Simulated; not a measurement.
# CHGeP (singlet): one geometry, many settings at a displaced geometry (v1)

Aim: run CHGeP (singlet) at one geometry under a spread of methods and options, and see what each costs and gives.

The runs use an electronic-structure code, Gaussian basis; the settings change from run to run.

12 further runs of the same task are left out: 4 that didn't finish, 8 set aside as unsound or not needed.

## 1. The geometry

The geometry is a PBE0/def2-TZVP stationary point (not a proven minimum) with its atoms shifted at random (size 0.040 Å). No spin-orbit coupling is included. The filled d shell of Ge may be among the frozen orbitals whatever the setting's name suggests; the logs give the count.

4 atoms, charge 0, spin multiplicity 1.

Atoms are counted from 1 here; the program's logs count them from 0.

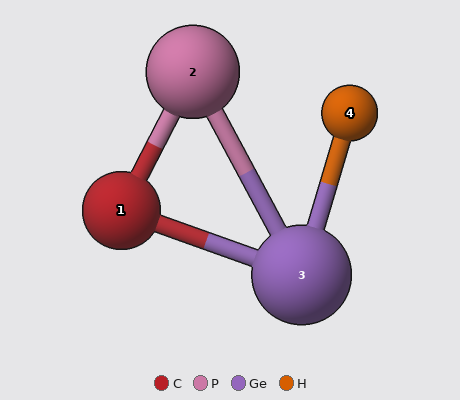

The geometry (carbon red, phosphorus pink, germanium purple, hydrogen orange); atoms are numbered from 1 in the order of the file.

## 2. CCSD(T) on UHF/cc-pVDZ

The input, in.yaml:

```yaml
crystal:
  periodic: [false, false, false]
  atoms:
    - {symbol: C, position_ang: [-0.028651, -1.189804, 0.743976]}
    - {symbol: P, position_ang: [-0.029485, 0.217035, 1.610265]}
    - {symbol: Ge, position_ang: [0.018479, 0.084760, -0.814903]}
    - {symbol: H, position_ang: [-0.084298, 1.399901, 0.379886]}
basis:
  gaussian: {orbitals: cc-pVDZ}
magnetization: {spin_polarized: true, initial_magnetization: 0}
correlation: {method: ccsd_t, electrons: outside_noble_gas}
scf: {lower_state_search: off}
```

Launch:

```bash
$ dft run in.yaml --threads 1 --pin off --events-out ev --progress --plain --max-ram 2393MiB
```

The program printed, cut to the lines that bear on the results:

```text
Functional definition: HF
  name "HF"
  cite "Fock, Z. Phys. 61, 126 (1930) doi:10.1007/BF01340294"
  parent pbe
[...]
700 factors; integrals over basis functions are off by at most 1.0e-3 eV
[...]
mean field -66787.42514114 eV, -2454.3926037943 hartree, gradient 2.4e-6 eV, S^2 0.000000; 0 other end points of the search recorded, 0 dependent functions left out
20 core orbitals not correlated: weight in the atoms' cores, before any rotation towards them, 0.999 or more for the frozen orbitals, at most 0.001 for the correlated occupied ones
reference -66787.42514114 eV, -2454.3926037943 hartree; 7, 7 occupied and 37, 37 virtual orbitals, 700 factors
second order -8.84271512 eV of doubles, -0.00000000 eV of singles
cycle   1  -9.01899848 eV  change   -1.8e-1 eV  update   1.2e-1
[...]
cycle  12  -9.52484799 eV  change    9.3e-6 eV  update   1.3e-5
perturbative correction -0.56822881 eV, -0.0208820235 hartree
Total energy: -66797.51821794 eV, -2454.7635175254 hartree
Checks for a lower state left out: stability, starts, cluster_reference, orbital_swaps, neighbouring_geometries, increment
```

Wall time 2.1 s (1 thread of Arm Neoverse V2, shared host).

From the report: ⟨S²⟩ of the determinant 0.000 (pure singlet: 0.00); correlation -10.0931 eV; T1 0.026; largest double amplitude 0.07.

## 3. MP2 on RHF/cc-pVDZ

Changes to in.yaml since step 2:

```diff
@@ -9,4 +9,3 @@
   gaussian: {orbitals: cc-pVDZ}
-magnetization: {spin_polarized: true, initial_magnetization: 0}
-correlation: {method: ccsd_t, electrons: outside_noble_gas}
-scf: {lower_state_search: off}
+magnetization: {spin_polarized: false}
+correlation: {method: mp2, electrons: outside_noble_gas}
```

Same command.

The program printed:

```text
Functional definition: HF
  name "HF"
  cite "Fock, Z. Phys. 61, 126 (1930) doi:10.1007/BF01340294"
  parent pbe
  exchange = exact_x
  correlation = 0
700 factors; integrals over basis functions are off by at most 1.0e-3 eV
mean field evaluation 1: about -66785.3845 eV, gradient 2.4e1 eV
mean field evaluation 2: about -66785.3925 eV, gradient 2.4e1 eV
mean field evaluation 4: about -66787.3449 eV, gradient 2.8e0 eV
mean field evaluation 8: about -66787.4243 eV, gradient 2.2e-1 eV
mean field evaluation 16: about -66787.4187 eV, gradient 8.2e-1 eV
mean field -66787.42514114 eV, -2454.3926037943 hartree, gradient 3.5e-6 eV, S^2 0.000000; 1 other end points of the search recorded, 0 dependent functions left out
20 core orbitals not correlated: weight in the atoms' cores, before any rotation towards them, 0.999 or more for the frozen orbitals, at most 0.001 for the correlated occupied ones
reference -66787.42514114 eV, -2454.3926037943 hartree; 7, 7 occupied and 37, 37 virtual orbitals, 700 factors
second order -8.84271516 eV of doubles, -0.00000000 eV of singles
Total energy: -66796.26785630 eV, -2454.7175675824 hartree
```

Run time: 1 s. Hardware: 1 thread of Arm Neoverse V2, shared host.

## 4. CCSD/cc-pVDZ

Changes to in.yaml since step 3:

```diff
@@ -9,3 +9,4 @@
   gaussian: {orbitals: cc-pVDZ}
-magnetization: {spin_polarized: false}
-correlation: {method: mp2, electrons: outside_noble_gas}
+magnetization: {spin_polarized: true, initial_magnetization: 0}
+hamiltonian: {xc: {name: B3LYP}}
+correlation: {method: ccsd, electrons: outside_noble_gas}
```

Same command.

The program printed, cut to the lines that bear on the results:

```text
Functional definition: B3LYP
  name "B3LYP"
  cite "Stephens, Devlin, Chabalowski & Frisch, J. Phys. Chem. 98, 11623 (1994) doi:10.1021/j100096a001"
  cite "Becke, Phys. Rev. A 38, 3098 (1988) doi:10.1103/PhysRevA.38.3098"
  cite "Lee, Yang & Parr, Phys. Rev. B 37, 785 (1988) doi:10.1103/PhysRevB.37.785"
  cite "Vosko, Wilk & Nusair, Can. J. Phys. 58, 1200 (1980) doi:10.1139/p80-159"
[...]
700 factors; integrals over basis functions are off by at most 1.0e-3 eV
[...]
mean field -66857.74641440 eV, -2456.9768629211 hartree, gradient 4.8e-6 eV, S^2 0.000000; 2 other end points of the search recorded, 0 dependent functions left out
20 core orbitals not correlated: weight in the atoms' cores, before any rotation towards them, 0.999 or more for the frozen orbitals, at most 0.001 for the correlated occupied ones
reference -66786.74060463 eV, -2454.3674475414 hartree; 7, 7 occupied and 37, 37 virtual orbitals, 700 factors
second order -9.54123640 eV of doubles, -0.34019766 eV of singles
cycle   1  -9.36938802 eV  change    5.0e-1 eV  update   1.3e-1
[...]
cycle  12  -9.92405419 eV  change    1.1e-5 eV  update   7.2e-6
Total energy: -66796.66465882 eV, -2454.7321498061 hartree
```

Run time: 6.5 s. Hardware: 1 thread of Arm Neoverse V2, shared host.

From the report: ⟨S²⟩ of the determinant 0.000 (pure singlet: 0.00); correlation -9.9241 eV; T1 0.013; largest double amplitude 0.08. The orbitals are Kohn-Sham ones, so correlation energy and T1 don't compare with those on Hartree-Fock orbitals.

## 5. CCSD(T) on UHF/6-31G

Changes to in.yaml since step 4:

```diff
@@ -8,5 +8,4 @@
 basis:
-  gaussian: {orbitals: cc-pVDZ}
+  gaussian: {orbitals: 6-31G}
 magnetization: {spin_polarized: true, initial_magnetization: 0}
-hamiltonian: {xc: {name: B3LYP}}
-correlation: {method: ccsd, electrons: outside_noble_gas}
+correlation: {method: ccsd_t, electrons: valence, diis_vectors: 12}
```

Launched as before.

The program printed, cut to the lines that bear on the results:

```text
Functional definition: HF
  name "HF"
  cite "Fock, Z. Phys. 61, 126 (1930) doi:10.1007/BF01340294"
  parent pbe
[...]
549 factors; integrals over basis functions are off by at most 4.1e-4 eV
[...]
mean field -66775.84311901 eV, -2453.9669723314 hartree, gradient 1.3e-6 eV, S^2 0.000000; 9 other end points of the search recorded, 0 dependent functions left out
determinant -66775.84311901 eV, -2453.9669723314 hartree, with singles and doubles -66785.94222891 eV, -2454.3381077749 hartree
determinant -66775.09369838 eV, -2453.9394316314 hartree, with singles and doubles -66784.16597587 eV, -2454.2728316796 hartree
determinant -66774.93674445 eV, -2453.9336636807 hartree, with singles and doubles -66784.33470381 eV, -2454.2790323170 hartree
determinant -66773.58374235 eV, -2453.8839417706 hartree, with singles and doubles -66783.11846025 eV, -2454.2343361907 hartree
15 core orbitals not correlated: weight in the atoms' cores, before any rotation towards them, 1.000 or more for the frozen orbitals, at most 0.000 for the correlated occupied ones
reference -66775.84311901 eV, -2453.9669723314 hartree; 12, 12 occupied and 26, 26 virtual orbitals, 549 factors
second order -10.02814930 eV of doubles, -0.00000000 eV of singles
cycle   1  -10.09811808 eV  change    9.9e-4 eV  update   1.5e-3
[...]
cycle   8  -10.09879704 eV  change   -1.8e-6 eV  update   1.1e-5
perturbative correction -0.39207802 eV, -0.0144086015 hartree
Total energy: -66786.33399406 eV, -2454.3525048788 hartree
```

Run time: 11 s. Hardware: 1 thread of Arm Neoverse V2, shared host.

From the report: ⟨S²⟩ of the determinant 0.000 (pure singlet: 0.00); correlation -10.4909 eV; T1 0.024; largest double amplitude 0.08.

## 6. MP2 on RHF/STO-3G

Changes to in.yaml since step 5:

```diff
@@ -8,4 +8,4 @@
 basis:
-  gaussian: {orbitals: 6-31G}
-magnetization: {spin_polarized: true, initial_magnetization: 0}
-correlation: {method: ccsd_t, electrons: valence, diis_vectors: 12}
+  gaussian: {orbitals: STO-3G}
+magnetization: {spin_polarized: false}
+correlation: {method: mp2, electrons: outside_noble_gas}
```

Launched as before.

The program printed:

```text
Functional definition: HF
  name "HF"
  cite "Fock, Z. Phys. 61, 126 (1930) doi:10.1007/BF01340294"
  parent pbe
  exchange = exact_x
  correlation = 0
355 factors; integrals over basis functions are off by at most 2.3e-5 eV
mean field evaluation 1: about -66024.9963 eV, gradient 1.8e1 eV
mean field evaluation 2: about -66025.0331 eV, gradient 1.9e1 eV
mean field evaluation 4: about -66026.3255 eV, gradient 1.8e0 eV
mean field evaluation 8: about -66026.3782 eV, gradient 1.4e-4 eV
mean field -66026.37774743 eV, -2426.4246279318 hartree, gradient 8.5e-6 eV, S^2 0.000000; 0 other end points of the search recorded, 0 dependent functions left out
20 core orbitals not correlated, not the lowest: weight in the atoms' cores, before any rotation towards them, 0.720 or more for the frozen orbitals, at most 0.288 for the correlated occupied ones
reference -66026.37774743 eV, -2426.4246279318 hartree; 7, 7 occupied and 6, 6 virtual orbitals, 355 factors
second order -4.32289093 eV of doubles, -0.00000000 eV of singles
Total energy: -66030.70063836 eV, -2426.5834912433 hartree
```

It took 0.21 s on 1 thread of Arm Neoverse V2, shared host.

## 7. CCSD/cc-pVDZ

Changes to in.yaml since step 6:

```diff
@@ -8,4 +8,7 @@
 basis:
-  gaussian: {orbitals: STO-3G}
-magnetization: {spin_polarized: false}
-correlation: {method: mp2, electrons: outside_noble_gas}
+  gaussian: {orbitals: cc-pVDZ}
+magnetization: {spin_polarized: true, initial_magnetization: 0}
+hamiltonian: {xc: {name: PBE0}}
+correlation: {method: ccsd, electrons: valence}
+scf: {lower_state_search: off}
+output: {forces: true}
```

Launched as before.

The program printed, cut to the lines that bear on the results:

```text
Functional definition: PBE0
  name "PBE0"
  cite "Adamo & Barone, J. Chem. Phys. 110, 6158 (1999) doi:10.1063/1.478522"
  cite "Perdew, Burke & Ernzerhof, Phys. Rev. Lett. 77, 3865 (1996) doi:10.1103/PhysRevLett.77.3865"
  parent pbe
[...]
700 factors; integrals over basis functions are off by at most 1.0e-3 eV
[...]
mean field -66844.10438636 eV, -2456.4755276374 hartree, gradient 5.9e-7 eV, S^2 0.000000; 0 other end points of the search recorded, 0 dependent functions left out
15 core orbitals not correlated: weight in the atoms' cores, before any rotation towards them, 1.000 or more for the frozen orbitals, at most 0.000 for the correlated occupied ones
reference -66786.87472343 eV, -2454.3723763164 hartree; 12, 12 occupied and 37, 37 virtual orbitals, 700 factors
second order -10.08191557 eV of doubles, -0.37848703 eV of singles
cycle   1  -9.87885672 eV  change    5.7e-1 eV  update   1.3e-1
[...]
cycle  16  -10.45100017 eV  change    3.9e-8 eV  update   4.4e-7
[...]
Total energy: -66797.32572360 eV, -2454.7564434887 hartree
Atom 0 at    -0.028651    -1.189804     0.743976 Å, force     0.126417    -1.040861    -1.244552 eV/Å
Atom 1 at    -0.029485     0.217035     1.610265 Å, force    -0.119123     1.065173     1.076988 eV/Å
Atom 2 at     0.018479     0.084760    -0.814903 Å, force    -0.119952    -0.283974     0.515688 eV/Å
Atom 3 at    -0.084298     1.399901     0.379886 Å, force     0.112659     0.259662    -0.348124 eV/Å
Dipole moment:     0.010905     0.445552    -0.260973 e Å
Checks for a lower state left out: starts, cluster_reference, orbital_swaps, neighbouring_geometries, increment
```

Run time: 17 s. Hardware: 1 thread of Arm Neoverse V2, shared host; peak memory 0.26 GiB.

From the report: ⟨S²⟩ of the determinant 0.000 (pure singlet: 0.00); correlation -10.4510 eV; T1 0.010; largest double amplitude 0.08. The orbitals are Kohn-Sham ones, so correlation energy and T1 don't compare with those on Hartree-Fock orbitals.

## 8. CCSD(T) on UHF/6-31G

Changes to in.yaml since step 7:

```diff
@@ -8,7 +8,4 @@
 basis:
-  gaussian: {orbitals: cc-pVDZ}
+  gaussian: {orbitals: 6-31G}
 magnetization: {spin_polarized: true, initial_magnetization: 0}
-hamiltonian: {xc: {name: PBE0}}
-correlation: {method: ccsd, electrons: valence}
-scf: {lower_state_search: off}
-output: {forces: true}
+correlation: {method: ccsd_t, electrons: outside_noble_gas}
```

The command is unchanged.

The program printed, cut to the lines that bear on the results:

```text
Functional definition: HF
  name "HF"
  cite "Fock, Z. Phys. 61, 126 (1930) doi:10.1007/BF01340294"
  parent pbe
[...]
549 factors; integrals over basis functions are off by at most 4.1e-4 eV
[...]
mean field -66775.84311901 eV, -2453.9669723314 hartree, gradient 1.3e-6 eV, S^2 0.000000; 9 other end points of the search recorded, 0 dependent functions left out
determinant -66775.84311901 eV, -2453.9669723314 hartree, with singles and doubles -66782.01049234 eV, -2454.1936191210 hartree
determinant -66775.09369838 eV, -2453.9394316314 hartree, with singles and doubles -66780.23346773 eV, -2454.1283146709 hartree
determinant -66774.93674445 eV, -2453.9336636807 hartree, with singles and doubles -66780.39933298 eV, -2454.1344101067 hartree
determinant -66773.58374235 eV, -2453.8839417706 hartree, with singles and doubles -66779.19226938 eV, -2454.0900513373 hartree
20 core orbitals not correlated: weight in the atoms' cores, before any rotation towards them, 0.998 or more for the frozen orbitals, at most 0.001 for the correlated occupied ones
reference -66775.84311901 eV, -2453.9669723314 hartree; 7, 7 occupied and 26, 26 virtual orbitals, 549 factors
second order -5.71930459 eV of doubles, -0.00000000 eV of singles
cycle   1  -6.16689527 eV  change    4.8e-4 eV  update   1.5e-3
[...]
cycle   8  -6.16750489 eV  change    8.0e-6 eV  update   1.0e-5
perturbative correction -0.34744097 eV, -0.0127682200 hartree
Total energy: -66782.35806486 eV, -2454.2063921755 hartree
```

Wall time 8.5 s (1 thread of Arm Neoverse V2, shared host).

From the report: ⟨S²⟩ of the determinant 0.000 (pure singlet: 0.00); correlation -6.5149 eV; T1 0.031; largest double amplitude 0.08.

## 9. MP2 on RHF/cc-pVDZ

Changes to in.yaml since step 8:

```diff
@@ -8,4 +8,5 @@
 basis:
-  gaussian: {orbitals: 6-31G}
-magnetization: {spin_polarized: true, initial_magnetization: 0}
-correlation: {method: ccsd_t, electrons: outside_noble_gas}
+  gaussian: {orbitals: cc-pVDZ}
+magnetization: {spin_polarized: false}
+correlation: {method: mp2, electrons: valence}
+output: {forces: true}
```

Launched as before.

The program printed, cut to the lines that bear on the results:

```text
Functional definition: HF
  name "HF"
  cite "Fock, Z. Phys. 61, 126 (1930) doi:10.1007/BF01340294"
  parent pbe
[...]
700 factors; integrals over basis functions are off by at most 1.0e-3 eV
[...]
mean field -66787.42514114 eV, -2454.3926037943 hartree, gradient 3.5e-6 eV, S^2 0.000000; 1 other end points of the search recorded, 0 dependent functions left out
15 core orbitals not correlated: weight in the atoms' cores, before any rotation towards them, 1.000 or more for the frozen orbitals, at most 0.000 for the correlated occupied ones
reference -66787.42514114 eV, -2454.3926037943 hartree; 12, 12 occupied and 37, 37 virtual orbitals, 700 factors
second order -9.34643613 eV of doubles, -0.00000000 eV of singles
[...]
Total energy: -66796.77157727 eV, -2454.7360789868 hartree
Atom 0 at    -0.028651    -1.189804     0.743976 Å, force     0.147846    -1.257418    -1.274881 eV/Å
Atom 1 at    -0.029485     0.217035     1.610265 Å, force    -0.138955     1.160130     0.949217 eV/Å
Atom 2 at     0.018479     0.084760    -0.814903 Å, force    -0.139531    -0.278563     0.666359 eV/Å
Atom 3 at    -0.084298     1.399901     0.379886 Å, force     0.130639     0.375852    -0.340695 eV/Å
Dipole moment:     0.012031     0.460866    -0.222761 e Å
```

Run time: 1.9 s. Hardware: 1 thread of Arm Neoverse V2, shared host.

## 10. HF/cc-pVDZ

Changes to in.yaml since step 9:

```diff
@@ -10,3 +10,3 @@
 magnetization: {spin_polarized: false}
-correlation: {method: mp2, electrons: valence}
-output: {forces: true}
+hamiltonian: {xc: hf}
+output: {orbitals: {seedname: orbitals}}
```

Same command.

The program printed:

```text
Functional definition: HF
  name "HF"
  cite "Fock, Z. Phys. 61, 126 (1930) doi:10.1007/BF01340294"
  parent pbe
  exchange = exact_x
  correlation = 0
700 factors; integrals over basis functions are off by at most 1.0e-3 eV
mean field evaluation 1: about -66785.3845 eV, gradient 2.4e1 eV
mean field evaluation 2: about -66785.3925 eV, gradient 2.4e1 eV
mean field evaluation 4: about -66787.3449 eV, gradient 2.8e0 eV
mean field evaluation 8: about -66787.4243 eV, gradient 2.2e-1 eV
mean field evaluation 16: about -66764.0214 eV, gradient 1.4e1 eV
mean field -66787.42514114 eV, -2454.3926037943 hartree, gradient 2.2e-5 eV, S^2 0.000000; 0 other end points of the search recorded, 0 dependent functions left out
reference -66787.42514114 eV, -2454.3926037943 hartree; 27, 27 occupied and 37, 37 virtual orbitals, 700 factors
Total energy: -66787.42514114 eV, -2454.3926037943 hartree
```

Wall time 0.78 s (1 thread of Arm Neoverse V2, shared host).

## 11. All runs side by side

| level | correlated | functions | energy (eV) | time |
| --- | --- | --- | --- | --- |
| CCSD(T) on UHF/cc-pVDZ | outside noble gas | 64 | -66797.5182 | 2.1 s |
| MP2 on RHF/cc-pVDZ | outside noble gas | 64 | -66796.2679 | 1 s |
| CCSD/cc-pVDZ (on B3LYP orbitals) | outside noble gas | 64 | -66796.6647 | 6.5 s |
| CCSD(T) on UHF/6-31G | valence | 53 | -66786.3340 | 11 s |
| MP2 on RHF/STO-3G | outside noble gas | 33 | -66030.7006 | 0.21 s |
| CCSD/cc-pVDZ (on PBE0 orbitals) | valence | 64 | -66797.3257 | 17 s |
| CCSD(T) on UHF/6-31G | outside noble gas | 53 | -66782.3581 | 8.5 s |
| MP2 on RHF/cc-pVDZ | valence | 64 | -66796.7716 | 1.9 s |
| HF/cc-pVDZ |  | 64 | -66787.4251 | 0.78 s |

## 12. Results

| quantity | value |
| --- | --- |
| runs | 9 |
| quickest | MP2 on RHF/STO-3G, 0.21 s |
| slowest | CCSD/cc-pVDZ (on PBE0 orbitals), 17 s |

What this shows: Total energies in different bases, with other cores or another treatment of relativity can't be set against each other. CCSD/cc-pVDZ (on PBE0 orbitals) took 81 times as long as MP2 on RHF/STO-3G; the jobs differ in more than the method.
